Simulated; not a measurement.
**Run report: Cd23SiTe24, single-point calculation (part 1 of 2)**

Cd23SiTe24 (defect cell, 48 atoms in the cell), computed with DFT PBE, scalar-relativistic, plane waves, PAW, spin-polarised.

The structure derives from a Materials Project entry.

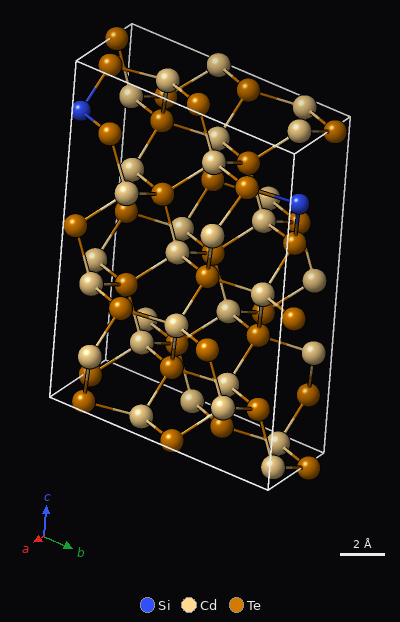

**Figure 1.** The structure as given in the input (ball-and-stick view of the cell of the calculation, seen slightly off an axis). An atom can appear more than once, as a periodic image.

### Input
```yaml
crystal:
  lattice:
    - [6.949901, -4.012527, 7.602432]
    - [-6.949901, 4.012527, 7.602432]
    - [-6.949901, -12.037581, -7.602431]
  atoms:
    - { symbol: Si, position: [0.8341247148, -0.0008150573, 0.833245757], spin: 0.2 }
    - { symbol: Cd, position: [0.3323802564, 0.4980318963, 0.8332521655] }
    - { symbol: Cd, position: [0.5006493243, 0.1695281225, 0.6684061041] }
    - { symbol: Cd, position: [0.0022351464, 0.6657688773, 0.6648591622] }
    - { symbol: Cd, position: [0.1659828989, 0.3322532651, 0.5004958905] }
    - { symbol: Cd, position: [0.6708291699, 0.8315417041, 0.4999232051] }
    - { symbol: Cd, position: [0.8339036114, 0.498000188, 0.3328250869] }
    - { symbol: Cd, position: [0.3343630702, -0.0014818704, 0.3337261787] }
    - { symbol: Cd, position: [0.4987553213, 0.6649992902, 0.166022031] }
    - { symbol: Cd, position: [0.0039427662, 0.1648477707, 0.1664416087] }
    - { symbol: Cd, position: [0.1706539098, 0.834210531, 0.0017506664] }
    - { symbol: Cd, position: [0.6655202126, 0.3344768596, -0.0018886946] }
    - { symbol: Cd, position: [0.2474135768, 0.0794985063, 0.8332502033] }
    - { symbol: Cd, position: [0.7497287981, 0.5873501923, 0.8332737376] }
    - { symbol: Cd, position: [0.9120926732, 0.248981289, 0.6652524297] }
    - { symbol: Cd, position: [0.4193535109, 0.7514051046, 0.6676154009] }
    - { symbol: Cd, position: [0.5801611416, 0.4175377442, 0.4991918713] }
    - { symbol: Cd, position: [0.0832580115, 0.9179470405, 0.4988020781] }
    - { symbol: Cd, position: [0.2494108702, 0.5860603311, 0.3340630348] }
    - { symbol: Cd, position: [0.74864629, 0.08529475, 0.3324466264] }
    - { symbol: Cd, position: [0.9143231375, 0.7516289325, 0.16737808] }
    - { symbol: Cd, position: [0.4177337519, 0.2524176615, 0.1677566501] }
    - { symbol: Cd, position: [0.5848644393, 0.9169241889, -0.0010973874] }
    - { symbol: Cd, position: [0.0801724055, 0.4169746193, 0.0012984111] }
    - { symbol: Te, position: [0.00934103, 0.1769528966, 0.8332824994], spin: 0.2 }
    - { symbol: Te, position: [0.5195413692, 0.6862860435, 0.8332497895] }
    - { symbol: Te, position: [0.6868374524, 0.3566815518, 0.6676060195] }
    - { symbol: Te, position: [0.189403719, 0.8538212864, 0.6655977048] }
    - { symbol: Te, position: [0.3529376883, 0.5224769295, 0.5009750841] }
    - { symbol: Te, position: [0.8542038022, 0.0209178899, 0.4994948301] }
    - { symbol: Te, position: [0.0194175878, 0.6870948335, 0.3330732724] }
    - { symbol: Te, position: [0.5196656946, 0.1873283584, 0.3334878491] }
    - { symbol: Te, position: [0.6852911345, 0.8547602868, 0.1655738702] }
    - { symbol: Te, position: [0.1879566421, 0.3546406198, 0.167029803] }
    - { symbol: Te, position: [0.3570504473, 0.0214949573, 0.0009340978] }
    - { symbol: Te, position: [0.8525649505, 0.5223405467, -0.0010571443] }
    - { symbol: Te, position: [0.43292947, 0.2676667345, 0.8332603822] }
    - { symbol: Te, position: [0.9341442318, 0.7860568971, 0.8333020979], spin: 0.2 }
    - { symbol: Te, position: [0.1010737216, 0.4358763999, 0.6679346736] }
    - { symbol: Te, position: [0.6190214273, 0.9429619168, 0.6765299487], spin: 0.2 }
    - { symbol: Te, position: [0.770846, 0.6023202127, 0.5002750459] }
    - { symbol: Te, position: [0.2725782995, 0.1041902373, 0.5009441118] }
    - { symbol: Te, position: [0.4395400741, 0.7711309701, 0.3353775021] }
    - { symbol: Te, position: [0.9374578237, 0.2689969857, 0.3311393953] }
    - { symbol: Te, position: [0.103836625, 0.9354057728, 0.1663110966] }
    - { symbol: Te, position: [0.6049453593, 0.4364840345, 0.1656016065] }
    - { symbol: Te, position: [0.7754657228, 0.0996187857, -0.0101597997], spin: 0.2 }
    - { symbol: Te, position: [0.26643839, 0.6012343265, -0.0014322693] }
magnetization:
  spin_polarized: true
basis:
  ecutwfc: 420
  fft_grid_basis: typed
kpoints:
  mp_grid: { grid: [1, 1, 1] }
hamiltonian:
  xc: pbe
  pseudopotentials: { kind: paw }
scf:
  occupations: { method: gaussian, width: 0.05 }
output:
  forces: true
  stress: false
  eigenvalues: true
  bader: true
  write_density: true
  volumetric_format: npy
  populations: true
```

Hardware: 8 threads of Arm Neoverse V1, 24 GiB of memory available, shared host.

Run as:
```bash
dft run input.yaml --threads 8 --pin off --max-ram 16384MiB --backend cpu --events-out ev --progress --plain --runs-dir out
```

### Output
```
Engine: dft, aarch64-unknown-linux-gnu
Pseudopotentials: kind: paw
Pseudopotential: Si, paw, valence charge 4, recommended cutoff 420 eV (normal), Si.paw
Pseudopotential: Cd, paw, valence charge 20, recommended cutoff 420 eV (normal), Cd.paw
Pseudopotential: Te, paw, valence charge 16, recommended cutoff 420 eV (normal), Te.paw
Functional definition: PBE
  parameter kappa = 0.804
  parameter beta = 0.06672455060314922
  exchange = pbe_x(kappa = kappa, mu = beta*pi^2/3)
  correlation = pbe_c(beta = beta)
Crystal: 48 atoms, lattice volume = 1696.052 Å³
Basis set: ecut = 420 eV, 33185 PW (Γ), exchange–correlation on 150×150×216 points (8 copies of the dense FFT grid, shifted against one another)
Bands: 510, of which v1, the nominal top of the filled ones, is band 424 counted from 1 (423 counted from 0)
Symmetry: 1 space group operations
Space group: P1 (ITA 1), of the structure as read, at distance tolerance 1.2e-4 Å
Magnetic group: BNS 1.1 (UNI 1), of the structure as read, at distance tolerance 1.2e-4 Å
k-points: 1
Non-local potential: Si, projectors of the file, l = 0: 2, l = 1: 2, l = 2: 2
Non-local potential: Cd, projectors of the file, l = 0: 3, l = 1: 2, l = 2: 2, l = 3: 1
Non-local potential: Te, projectors of the file, l = 0: 2, l = 1: 2, l = 2: 2, l = 3: 2
PAW form: soft (Blöchl's): semilocal exchange-correlation on the pseudo side does not see the compensation charge
PAW one-centre angular grid: Si, 110 points (default); XC on 64 Gauss nodes
PAW one-centre angular grid: Cd, 590 points (default); XC on 64 Gauss nodes
PAW one-centre angular grid: Te, 590 points (default); XC on 64 Gauss nodes
Initial density: superposition of atomic densities (chi_scale 0.1, normalization cell)
Starting moments: Σ|m| = 1 μB on 5 of 48 sites
Initial wavefunctions: pseudopotential atomic-orbital guess
Functional: x = pbe(κ = 0.804, μ = 0.2195149727645171), c = pbe(β = 0.06672455060314922)
iter 1 solved again at ethr=2.08e-3 eV; its pass at ethr=3.10e-3 eV (dr2=1.77e1 eV) is discarded
SCF iter   1: F=—  HF=-358032.429591 eV  |F-HF|=—  |Δ(HF+E_count)|=         —  Δρ=1.18e-2 (↑1.16e-2 ↓1.18e-2)  dr2=1.78e1  dr2_m=1.09e-1  M=0.000 μB ∫|m|=0.143 μB  β_m=0.30  ethr=2.08e-3  ⟨swp⟩=3.0  Hψ=4956  notcnv=0
preconditioner: auto → Resta (q_TF=auto, 2.431 Å⁻¹)  ε∞=4.2  [insulator: Δε(μ)=0.793 eV  Ē_g=10.440 eV  σ=0.050 eV  W_gap=1.00  n_scr=420 (ndim 8)  ℏωp=18.6 eV  f_vac=0.163  D(μ)=0.00/eV (n_scr^D=0)  ε∞_Penn≈4.2]
spin=Collinear: Resta preconditioning applied to the charge; magnetization (m = ρ↑ − ρ↓) channel mixes plain (no charge-response kernel on spin).
SCF iter   2: F=—  HF=-358029.214291 eV  |F-HF|=—  |Δ(HF+E_count)|=    3.22e0  Δρ=8.11e-3 (↑8.02e-3 ↓8.11e-3)  dr2=7.92e0  dr2_m=5.42e-2  M=0.000 μB ∫|m|=0.108 μB  β_m=0.30  ethr=2.08e-3  ⟨swp⟩=2.0  Hψ=1192  notcnv=0
SCF iter   3: F=—  HF=-358027.121620 eV  |F-HF|=—  |Δ(HF+E_count)|=    2.09e0  Δρ=3.96e-3 (↑3.96e-3 ↓3.92e-3)  dr2=5.83e-1  dr2_m=2.70e-2  M=0.000 μB ∫|m|=0.081 μB  β_m=0.30  ethr=9.34e-4  ⟨swp⟩=3.0  Hψ=1572  notcnv=0  defer=160
SCF iter   4: F=—  HF=-358027.091981 eV  |F-HF|=—  |Δ(HF+E_count)|=   2.96e-2  Δρ=1.71e-3 (↑1.62e-3 ↓1.71e-3)  dr2=1.16e-1  dr2_m=1.35e-2  M=0.000 μB ∫|m|=0.062 μB  β_m=0.30  ethr=6.88e-5  ⟨swp⟩=2.0  Hψ=2034  notcnv=0  defer=160
SCF iter   5: F=—  HF=-358027.075929 eV  |F-HF|=—  |Δ(HF+E_count)|=   1.61e-2  Δρ=9.30e-4 (↑8.91e-4 ↓9.30e-4)  dr2=2.38e-2  dr2_m=6.74e-3  M=0.000 μB ∫|m|=0.047 μB  β_m=0.30  ethr=1.37e-5  ⟨swp⟩=2.0  Hψ=1272  notcnv=0  defer=160
SCF iter   6: F=—  HF=-358027.091066 eV  |F-HF|=—  |Δ(HF+E_count)|=   1.51e-2  Δρ=4.89e-4 (↑4.77e-4 ↓4.89e-4)  dr2=2.30e-3  dr2_m=3.37e-3  M=0.000 μB ∫|m|=0.036 μB  β_m=0.30  ethr=2.80e-6  ⟨swp⟩=2.0  Hψ=1284  notcnv=0  defer=160
SCF iter   7: F=—  HF=-358027.093296 eV  |F-HF|=—  |Δ(HF+E_count)|=   2.23e-3  Δρ=3.51e-4 (↑3.39e-4 ↓3.51e-4)  dr2=1.01e-3  dr2_m=1.69e-3  M=0.000 μB ∫|m|=0.028 μB  β_m=0.30  ethr=2.72e-7  ⟨swp⟩=2.0  Hψ=1006  notcnv=0  defer=160
Mixer restart at iter 7: flushing history
spin-set hold released at iteration 7 (site moments contracting): the magnetisation degrees of freedom join the quasi-Newton model from the next iteration; the mixer history was flushed
SCF iter   8: F=—  HF=-358027.094014 eV  |F-HF|=—  |Δ(HF+E_count)|=   7.18e-4  Δρ=2.51e-4 (↑2.43e-4 ↓2.51e-4)  dr2=6.82e-4  dr2_m=8.50e-4  M=0.000 μB ∫|m|=0.022 μB  β_m=0.65  ethr=1.20e-7  ⟨swp⟩=2.0  Hψ=1004  notcnv=0  defer=160
SCF iter   9: F=—  HF=-358027.095653 eV  |F-HF|=—  |Δ(HF+E_count)|=   1.64e-3  Δρ=2.50e-5 (↑2.49e-5 ↓2.50e-5)  dr2=8.66e-5  dr2_m=1.85e-6  M=0.000 μB ∫|m|=0.003 μB  β_m=0.82  ethr=8.05e-8  ⟨swp⟩=2.0  Hψ=1284  notcnv=0  defer=160
SCF iter  10: F=—  HF=-358027.097090 eV  |F-HF|=—  |Δ(HF+E_count)|=   1.44e-3  Δρ=9.65e-6 (↑9.65e-6 ↓9.22e-6)  dr2=1.12e-5  dr2_m=9.58e-8  M=0.000 μB ∫|m|=0.000 μB  β_m=0.91  ethr=1.02e-8  ⟨swp⟩=2.0  Hψ=1364  notcnv=0  defer=160
SCF iter  11: F=—  HF=-358027.097122 eV  |F-HF|=—  |Δ(HF+E_count)|=   3.18e-5  Δρ=4.40e-6 (↑4.23e-6 ↓4.40e-6)  dr2=9.95e-7  dr2_m=3.14e-8  M=0.000 μB ∫|m|=0.001 μB  β_m=0.83  ethr=1.32e-9  ⟨swp⟩=2.0  Hψ=1364  notcnv=0  defer=160
SCF iter  12: F=—  HF=-358027.097122 eV  |F-HF|=—  |Δ(HF+E_count)|=   4.09e-7  Δρ=1.27e-6 (↑1.27e-6 ↓1.19e-6)  dr2=9.76e-8  dr2_m=1.15e-8  M=0.000 μB ∫|m|=0.000 μB  β_m=0.91  ethr=1.18e-11  ⟨swp⟩=10.0  Hψ=6142  notcnv=0
iter 13 met the thresholds in force, and the SCF goes on: an eigenvalue changes by 0.07 meV, over its tolerance of 0.06 meV (output.eigenvalues, Limitations)
SCF iter  13: F=-358027.097123 eV  HF=-358027.097123 eV  |F-HF|=4.66e-10  |Δ(HF+E_count)|=   1.51e-7  Δρ=4.75e-7 (↑3.37e-7 ↓4.75e-7)  dr2=2.47e-8  dr2_m=5.91e-10  M=0.000 μB ∫|m|=0.000 μB  β_m=0.87  ethr=1.15e-11  ⟨swp⟩=4.0  Hψ=2536  notcnv=0
SCF iter  14: F=-358027.097123 eV  HF=-358027.097123 eV  |F-HF|=1.80e-9  |Δ(HF+E_count)|=   1.38e-8  Δρ=1.47e-7 (↑1.47e-7 ↓1.33e-7)  dr2=2.85e-9  dr2_m=1.84e-11  M=0.000 μB ∫|m|=0.000 μB  ethr=2.91e-12  ⟨swp⟩=1.0  Hψ=2552  notcnv=0
SCF 1 converged in 14 iterations: F = -358027.097123 eV  dr2 = 2.85e-9
  greatest PAW one-centre occupation: 1.000 electrons in one spin orbital (limit 2), on the Cd atom at site 4 (counted from 0), in its partial waves of l = 0
```

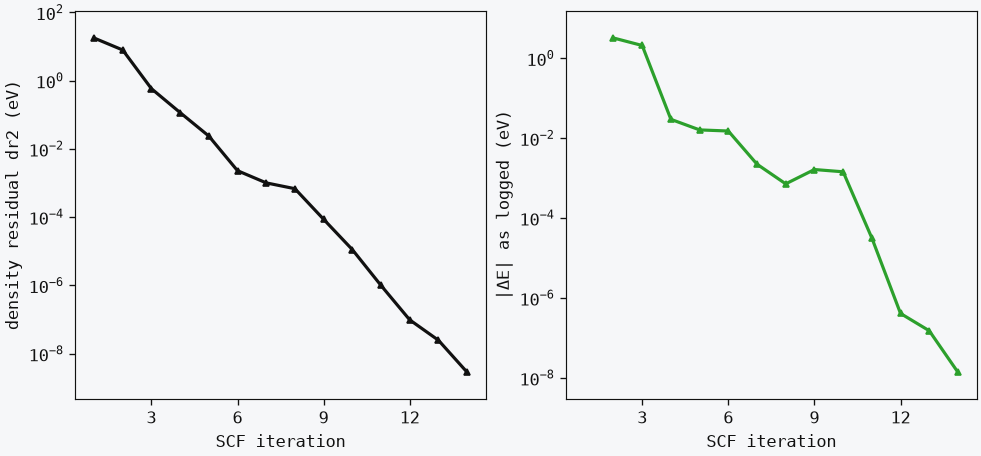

**Figure 2.** Convergence of the self-consistent field: density residual dr2 and size of the energy change against the SCF iteration. The residual falls at every step.

```
WARN: the starting moments were not kept: the SCF closed with an absolute magnetisation of 1.7e-5 μB, where they sum to 1 μB in size (5 sites). That is at most 0.1 of that sum. Measured as dr2_m measures the in/out step, that magnetisation stands 2.7e-12 eV from none, at or under the dr2_threshold of 1.0e-7 eV: it is no larger than a step whose dr2_m would equal this threshold. The system may hold no moment; this SCF shows only that its start led to no more than that. To try another start: raise the starting moments (crystal.atoms[].spin, magnetization.per_species, magnetization.initial_magnetization, or on a non-collinear deck that types none of these the spinor_matrix: blocks that start its atoms; where the total moment is fixed, keep their sum and leave initial_magnetization as it is; typed ones take the place of any that the run laid by itself, positive ones on a crystal's lanthanoids without a Hubbard term where scf.initial_density.shell_occupations: [] is typed) or, if the notice of its spin-set hold's release reads "site moments contracting" or "site moments show no strong build", lengthen the hold (scf.mixing.spin_hold: { on: { confirm: 4 } }). Each may lead to a state that holds a moment. A second SCF, from the converged charge density, with the starting moments and any scf.initial_density.shell_occupations laid on it anew, would have followed, and was not run: the deck does not ask for one (magnetization.retry_lost_moments is false, the default). To let it run, set magnetization.retry_lost_moments: true and run the deck again, where that key's refused combinations let it; where memory then withholds it, that run's warning says so.
SCF converged after 14 iterations
an eigenvalue changed by more than its tolerance at an iteration that met the thresholds in force, so the SCF went on 1 time: the last check found none over its tolerance
Magnetization: 0.0000 μB (424.0000 up, 424.0000 down)
Absolute magnetization: 0.0000 μB (∫|ρ↑−ρ↓|, with the PAW one-centre terms)
Spin contamination: 0.0000 ħ² per cell (⟨S²⟩ above its minimum at these occupations)
Per-site moments (μB) at R_I (Å): [(-1.5574432376230405e-6, 1.0956877420217506), (5.947641124634437e-8, 1.1686475675276813), (4.619989782821905e-8, 1.1696706839708508), (3.75278321042668e-8, 1.1668082608100747), (2.2012679304420538e-8, 1.1719523290965692), (4.7389904599621795e-8, 1.1631567311029398), (5.076443232359551e-8, 1.1673307456941768), (5.069308618087226e-8, 1.1674526038122108), (2.2031661152298307e-8, 1.1720873351818768), (4.736167411569724e-8, 1.1633057514135317), (3.7189160310102125e-8, 1.1667729151370512), (4.657672479149471e-8, 1.169691313948282), (7.78759858463797e-8, 1.1681199853623971), (7.150694616952812e-8, 1.1646396340702343), (6.790811640480856e-8, 1.1646524520522357), (7.218129122983295e-8, 1.1684270101387095), (5.927034543140381e-8, 1.166420996057401), (5.7379449455816826e-8, 1.1688155591314695), (6.10334063423791e-8, 1.166999864755673), (6.100394194968079e-8, 1.166979821198573), (5.894541436211441e-8, 1.1664545948356928), (5.7622075665486316e-8, 1.1687930668310245), (7.19156328316745e-8, 1.1683718528616316), (6.777557904358292e-8, 1.1646858004038898), (3.093634643579766e-7, 1.106876823149599), (-1.2563940405526158e-7, 1.1646396340702343), (-9.482563998374115e-8, 1.1646524520522357), (-8.203339776935791e-8, 1.1681199853623971), (-6.255577420212282e-8, 1.166420996057401), (-8.979553562154986e-8, 1.16733941907526), (-7.518936864559498e-8, 1.166999864755673), (-7.503812946731985e-8, 1.166979821198573), (-6.276622550077206e-8, 1.1664545948356928), (-9.000534080079455e-8, 1.1672146896621338), (-8.192820041818144e-8, 1.1682412948169356), (-9.480693387349521e-8, 1.1646858004038898), (-7.95938782050848e-8, 1.1686475675276813), (2.3031460625942995e-7, 1.0956877420217506), (-6.790618172632959e-9, 1.1668082608100747), (2.2835885176601414e-7, 1.1014561866588), (-1.0612830188000492e-7, 1.1631567311029398), (-7.623724894718693e-8, 1.1696706839708508), (-6.365405085242539e-8, 1.1674526038122108), (-6.404117470678203e-8, 1.1673307456941768), (-1.0603704312405677e-7, 1.1633057514135317), (-7.661076128001005e-8, 1.169691313948282), (2.2915503583504847e-7, 1.1014391179087504), (-6.137531321448766e-9, 1.1667729151370512)]
Free energy (F): -358027.097123 eV
Harris-Foulkes:  -358027.097123 eV  (|F-HF|=1.80e-9)
Internal energy: -358027.097123 eV  (E = F + TS)
E sigma→0 (E₀):  -358027.097123 eV
Fermi energy:    7.622642 eV
```

Timing: the run behind this (48 atoms in its input) took 98 s on 8 threads of Arm Neoverse V1. The machine was shared, and the program was a development build.
